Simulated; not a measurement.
# Two runs on FeSi

System: FeSi (P2₁3, 8 atoms in the cell).
Method of run 1: Kohn-Sham DFT of a periodic cell, PBE, built-in PAW, spin-polarised.

The structure derives from an entry of the Crystallography Open Database. Text and figures count atoms from 1; the logs count them from 0 in places.

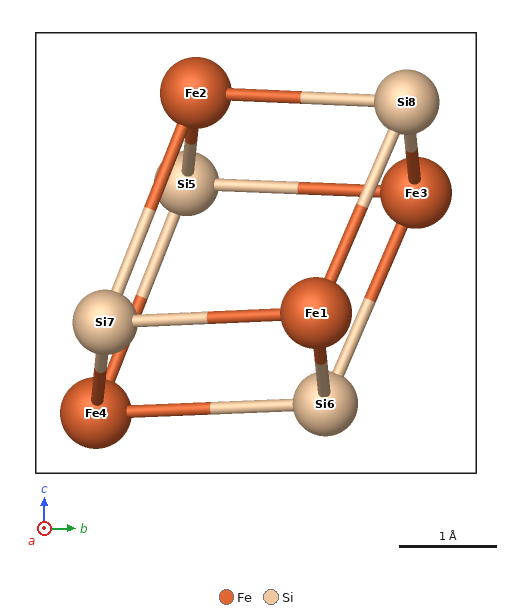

The structure as given in the input (ball-and-stick view of the cell of the calculation, along the a axis; atoms are numbered from 1 in the order of the input). Near neighbours in the crystal (not all of them lie inside the picture): Fe has 7 Si at 2.32 to 2.55 Å; Si has 7 Fe at 2.32 to 2.55 Å.

**Input, run 1**
```yaml
crystal:
  lattice:
    - [4.5507, 0.0, 0.0]
    - [0.0, 4.5507, 0.0]
    - [0.0, 0.0, 4.5507]
  atoms:
    - { symbol: Fe, position: [0.86348, 0.63652, 0.36348], spin: 3.0 }
    - { symbol: Fe, position: [0.63652, 0.36348, 0.86348], spin: 3.0 }
    - { symbol: Fe, position: [0.36348, 0.86348, 0.63652], spin: 3.0 }
    - { symbol: Fe, position: [0.13652, 0.13652, 0.13652], spin: 3.0 }
    - { symbol: Si, position: [0.1576, 0.3424, 0.6576] }
    - { symbol: Si, position: [0.3424, 0.6576, 0.1576] }
    - { symbol: Si, position: [0.6576, 0.1576, 0.3424] }
    - { symbol: Si, position: [0.8424, 0.8424, 0.8424] }
hamiltonian:
  xc: pbe
  pseudopotentials: { kind: paw }
magnetization:
  spin_polarized: true
kpoints:
  mp_grid: { grid: [6, 6, 6] }
scf:
  occupations: { method: fermi_dirac, width: 0.05 }
output:
  forces: true
  stress: true
  eigenvalues: true
relax:
  f_tol: 0.01
  max_steps: 40
  cell: { stress_tol: 0.05 }
```

Command:
```bash
dft run input.yaml --threads 4 --pin off --max-ram 11264MiB --backend cpu --events-out ev --progress --plain --runs-dir out
```

Hardware: 4 threads of AMD EPYC (Zen 3), 192 GiB of memory available, shared host.

**Output, shortened to warnings, some set-up lines, iterations and results (run 1)**
```
WARN: the starting moments were not kept: the SCF closed with an absolute magnetisation of 4.4e-5 μB, where they sum to 12 μB in size (4 sites). That is at most 0.1 of that sum. Measured as dr2_m measures the in/out step, that magnetisation stands 6.1e-10 eV from none, at or under the dr2_threshold of 8.0e-7 eV: it is no larger than a step whose dr2_m would equal this threshold. The system may …
Basis set: ecut = 420 eV, 1839 PW (Γ), exchange–correlation on 64×64×64 points (8 copies of the dense FFT grid, shifted against one another)
Symmetry: 12 space group operations
k-points: 24 of 216 (time reversal used)
Initial density: superposition of atomic densities (chi_scale 0.1, normalization cell)
[...]
SCF iter   1: F=—  HF=-20464.132583 eV  |F-HF|=—  |Δ(HF+E_count)|=         —  Δρ=7.57e-2 (↑7.57e-2 ↓3.12e-2)  dr2=4.99e0  dr2_m=1.23e0  M=8.045 μB ∫|m|=10.014 μB  β_m=0.30  …
SCF iter   2: F=—  HF=-20463.006446 eV  |F-HF|=—  |Δ(HF+E_count)|=    1.13e0  Δρ=3.77e-2 (↑3.77e-2 ↓3.15e-2)  dr2=7.55e-1  dr2_m=8.59e-1  M=7.657 μB ∫|m|=9.686 μB  β_m=0.41  …
SCF iter   3: F=—  HF=-20465.383414 eV  |F-HF|=—  |Δ(HF+E_count)|=    2.38e0  Δρ=3.77e-2 (↑2.85e-2 ↓3.77e-2)  dr2=7.53e-1  dr2_m=8.50e-1  M=6.913 μB ∫|m|=9.027 μB  β_m=0.71  …
SCF iter   4: F=—  HF=-20467.668623 eV  |F-HF|=—  |Δ(HF+E_count)|=    2.29e0  Δρ=3.78e-2 (↑1.59e-2 ↓3.78e-2)  dr2=9.92e-1  dr2_m=5.69e-1  M=6.031 μB ∫|m|=8.064 μB  β_m=0.39  …
SCF iter   5: F=—  HF=-20468.278464 eV  |F-HF|=—  |Δ(HF+E_count)|=   6.10e-1  Δρ=2.53e-2 (↑2.53e-2 ↓1.34e-2)  dr2=1.93e-1  dr2_m=2.92e-1  M=5.367 μB ∫|m|=7.152 μB  β_m=0.71  …
[... 109 lines ...]
SCF iter   7: F=—  HF=-20469.279705 eV  |F-HF|=—  |Δ(HF+E_count)|=   7.89e-9  Δρ=2.07e-7 (↑2.07e-7 ↓2.06e-7)  dr2=1.36e-10  dr2_m=2.24e-16  M=0.000 μB ∫|m|=0.000 μB  β_m=0.97 …
SCF iter   8: F=—  HF=-20469.279705 eV  |F-HF|=—  |Δ(HF+E_count)|=  3.20e-10  Δρ=7.91e-8 (↑7.82e-8 ↓7.91e-8)  dr2=1.97e-11  dr2_m=1.82e-16  M=-0.000 μB ∫|m|=0.000 μB  …
SCF iter   9: F=-20469.279705 eV  HF=-20469.279705 eV  |F-HF|=7.28e-12  |Δ(HF+E_count)|=  2.55e-11  Δρ=4.93e-9 (↑4.46e-9 ↓4.93e-9)  dr2=6.87e-14  dr2_m=6.17e-17  M=-0.000 μB …
SCF 9 converged in 9 iterations: F = -20469.279705 eV  dr2 = 6.87e-14
relax step   9: F+E_penalty+E_count = -20469.27970515 eV  Δ(F+E_penalty+E_count) = +1.961e-3 eV  max|allowed force component| = 1.426e-4 eV/Å  Δτ_max = 0.0000 Å  P = -0.010 …
basis re-selected at this cell: Δ(F+E_penalty+E_count) = +1.961e-3 eV, ΔP = -0.009 GPa vs the last step (what re-selecting the basis moved, of the pressure what is left beyond the Pulay correction that the steps carried, after the strain that the cell walked since its last selection, with what the …
SCF converged after 9 iterations
Magnetization: -0.0000 μB (40.0000 up, 40.0000 down)
Absolute magnetization: 0.0000 μB (∫|ρ↑−ρ↓|, with the PAW one-centre terms)
Spin contamination: 0.0000 ħ² per cell (⟨S²⟩ above its minimum at these occupations)
Per-site moments (μB) at R_I (Å): [(-6.2029129405695675e-9, 0.9384197305947083), (-6.202912769252217e-9, 0.9384197305947083), (-6.202913111432814e-9, 0.9384197305947083), (-6.202912846715621e-9, 0.9384197305947086), (6.927714087929682e-10, 0.9384197305947083), (6.927714750399959e-10, …
Free energy (F): -20469.279705 eV
Harris-Foulkes:  -20469.279705 eV  (|F-HF|=7.28e-12)
Internal energy: -20469.244399 eV  (E = F + TS)
E sigma→0 (E₀):  -20469.262052 eV
Entropy (-TS):   -0.035306 eV (-4.413 meV/atom)
Fermi energy:    16.752453 eV
--- Per-component energies (eV) ---
  E_band       = -798.766488
  E_kinetic    = 1611.103895
  E_local      = -10511.004836  (includes V_loc(G=0)·N_el)
  E_nonlocal   = 952.427924
  E_hartree    = 4579.189103
  E_xc         = -709.399877
  E_vxc        = -817.473077  (∫ρ·V_xc dr)
  E_paw        = -7507.472367  (= ΣΔE_a)
  E_vpaw       = -1192.202547  (= ΣTr[D̂ρ^β])
  E_aug_tail   = 0.003913  (compensation charges beyond the density's cutoff)
  E_ewald      = -8884.092154
  E_smearing   = -0.035306  (= −TS)
  E_closure    = -0.000000  (closes the sum)
  Σ components = -20469.279705   (vs F -20469.279705, Δ=0.00e0)
--- Forces (eV/Å), atoms counted from 1 ---
  atom   1  Fe    -0.00014261     0.00014261    -0.00014261
  atom   2  Fe     0.00014261    -0.00014261    -0.00014261
  atom   3  Fe    -0.00014261    -0.00014261     0.00014261
  atom   4  Fe     0.00014261     0.00014261     0.00014261
[...]
```

Run 2 used a changed input.

**The two runs side by side**

| quantity | run 1 | run 2 |
| --- | --- | --- |
| outcome | converged | converged |
| free energy per atom (eV) | −2558.6600 | −2515.0032 |
| energy per atom, smearing taken to zero (eV) | −2558.6578 | −2515.0007 |
| gap on the mesh (eV) | 0.18 | 0.15 |
| net moment of the cell (μB) | 0.00 | 0.00 |
| absolute moment of the cell (μB) | 0.00 | 0.00 |
| pressure (GPa) | −0.01 | 0.00 |
| volume per atom (Å³) | 11.00 | 10.42 |
| largest force (eV/Å) | 0.000 | 0.000 |
| SCF iterations | 101 | 83 |
| irreducible k-points | 24 | 24 |
| wall time (shared host) | 95 s | 88 s |

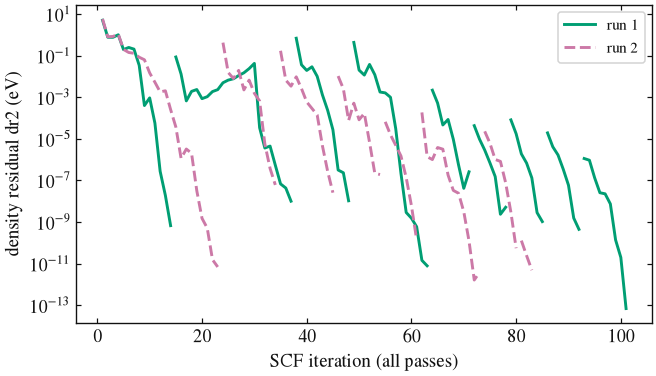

Convergence of the two runs: density residual dr2 against the SCF iteration. A break in a curve parts two SCF passes. Run 1 takes 101 iterations in all, and run 2 takes 83.

What was changed in the input?

The change (lines with − go, lines with + come):
```diff
-  xc: pbe
+  xc: lda
```

The total energies belong to different methods, so their difference says nothing on which is more stable or more accurate. The volume per atom goes from 11.00 to 10.42 Å³. The functional changes from PBE to LDA. The SCF takes 83 iterations over all geometry steps against 101.

**Output, shortened to warnings, some set-up lines, iterations and results (run 2)**
```
WARN: the starting moments were not kept: the SCF closed with an absolute magnetisation of 8.8e-6 μB, where they sum to 12 μB in size (4 sites). That is at most 0.1 of that sum. Measured as dr2_m measures the in/out step, that magnetisation stands 2.6e-11 eV from none, at or under the dr2_threshold of 1.0e-7 eV: it is no larger than a step whose dr2_m would equal this threshold. The system may …
Basis set: ecut = 420 eV, 1839 PW (Γ)
Symmetry: 12 space group operations
k-points: 24 of 216 (time reversal used)
Initial density: superposition of atomic densities (chi_scale 0.1, normalization cell)
[...]
SCF iter   1: F=—  HF=-20113.770659 eV  |F-HF|=—  |Δ(HF+E_count)|=         —  Δρ=8.48e-2 (↑8.48e-2 ↓3.18e-2)  dr2=5.70e0  dr2_m=1.56e0  M=7.888 μB ∫|m|=9.696 μB  β_m=0.30  …
SCF iter   2: F=—  HF=-20112.398682 eV  |F-HF|=—  |Δ(HF+E_count)|=    1.37e0  Δρ=4.22e-2 (↑4.22e-2 ↓3.43e-2)  dr2=7.92e-1  dr2_m=1.09e0  M=7.468 μB ∫|m|=9.319 μB  β_m=0.41  …
SCF iter   3: F=—  HF=-20115.067739 eV  |F-HF|=—  |Δ(HF+E_count)|=    2.67e0  Δρ=4.06e-2 (↑3.15e-2 ↓4.06e-2)  dr2=8.27e-1  dr2_m=1.03e0  M=6.708 μB ∫|m|=8.598 μB  β_m=0.71  …
SCF iter   4: F=—  HF=-20117.649988 eV  |F-HF|=—  |Δ(HF+E_count)|=    2.58e0  Δρ=4.05e-2 (↑1.74e-2 ↓4.05e-2)  dr2=1.08e0  dr2_m=6.67e-1  M=5.712 μB ∫|m|=7.489 μB  β_m=0.16  …
SCF iter   5: F=—  HF=-20117.733968 eV  |F-HF|=—  |Δ(HF+E_count)|=   8.40e-2  Δρ=2.67e-2 (↑2.67e-2 ↓2.08e-2)  dr2=1.96e-1  dr2_m=4.49e-1  M=5.535 μB ∫|m|=7.165 μB  β_m=0.53  …
[... 89 lines ...]
SCF iter   1: F=—  HF=-20120.025960 eV  |F-HF|=—  |Δ(HF+E_count)|=         —  Δρ=2.74e-7 (↑2.63e-7 ↓2.74e-7)  dr2=1.27e-10  dr2_m=1.13e-11  M=0.000 μB ∫|m|=0.000 μB  β_m=0.65 …
SCF iter   2: F=—  HF=-20120.025948 eV  |F-HF|=—  |Δ(HF+E_count)|=   1.20e-5  Δρ=1.74e-7 (↑1.30e-7 ↓1.74e-7)  dr2=2.40e-11  dr2_m=2.83e-12  M=0.000 μB ∫|m|=0.000 μB  β_m=0.58 …
SCF iter   3: F=-20120.025948 eV  HF=-20120.025948 eV  |F-HF|=3.64e-12  |Δ(HF+E_count)|=  3.64e-12  Δρ=6.88e-8 (↑6.58e-8 ↓6.88e-8)  dr2=4.83e-12  dr2_m=2.60e-13  M=0.000 μB …
SCF 8 converged in 3 iterations: F = -20120.025948 eV  dr2 = 4.83e-12
relax step   8: F+E_penalty+E_count = -20120.02594764 eV  Δ(F+E_penalty+E_count) = -2.183e-11 eV  max|allowed force component| = 3.385e-5 eV/Å  Δτ_max = 0.0000 Å  P = -0.002 …
basis re-selected at this cell: Δ(F+E_penalty+E_count) = -2.183e-11 eV, ΔP = -0.000 GPa vs the last step (what re-selecting the basis moved, of the pressure what is left beyond the Pulay correction that the steps carried, after the strain that the cell walked since its last selection, with what the …
SCF converged after 3 iterations
Magnetization: 0.0000 μB (40.0000 up, 40.0000 down)
Absolute magnetization: 0.0000 μB (∫|ρ↑−ρ↓|, with the PAW one-centre terms)
Spin contamination: 0.0000 ħ² per cell (⟨S²⟩ above its minimum at these occupations)
Per-site moments (μB) at R_I (Å): [(3.304959034022943e-7, 0.9240190182659258), (3.304959032632132e-7, 0.9240190182659258), (3.3049590377657666e-7, 0.9240190182659258), (3.3049590358134885e-7, 0.9240190182659258), (-3.2525837064957475e-8, 0.9240190182659258), (-3.2525837127658824e-8, …
Free energy (F): -20120.025948 eV
Harris-Foulkes:  -20120.025948 eV  (|F-HF|=3.64e-12)
Internal energy: -20119.985445 eV  (E = F + TS)
E sigma→0 (E₀):  -20120.005696 eV
Entropy (-TS):   -0.040503 eV (-5.063 meV/atom)
Fermi energy:    17.502989 eV
--- Per-component energies (eV) ---
  E_band       = -731.493321
  E_kinetic    = 1628.034229
  E_local      = -10300.411591  (includes V_loc(G=0)·N_el)
  E_nonlocal   = 974.069716
  E_hartree    = 4493.627017
  E_xc         = -710.914375
  E_vxc        = -825.204569  (∫ρ·V_xc dr)
  E_paw        = -7160.172581  (= ΣΔE_a)
  E_vpaw       = -1195.238484  (= ΣTr[D̂ρ^β])
  E_aug_tail   = 0.003298  (compensation charges beyond the density's cutoff)
  E_ewald      = -9046.164624
  E_core_change = 1.943466  (= ΣΔE_core)
  E_smearing   = -0.040503  (= −TS)
  E_closure    = -0.000000  (closes the sum)
  Σ components = -20120.025948   (vs F -20120.025948, Δ=0.00e0)
--- Forces (eV/Å), atoms counted from 1 ---
  atom   1  Fe    -0.00003385     0.00003385    -0.00003385
  atom   2  Fe     0.00003385    -0.00003385    -0.00003385
  atom   3  Fe    -0.00003385    -0.00003385     0.00003385
  atom   4  Fe     0.00003385     0.00003385     0.00003385
  atom   5  Si    -0.00002518     0.00002518    -0.00002518
  atom   6  Si     0.00002518    -0.00002518    -0.00002518
  atom   7  Si    -0.00002518    -0.00002518     0.00002518
[...]
```

For both runs: Warnings: some starting moments were not kept.
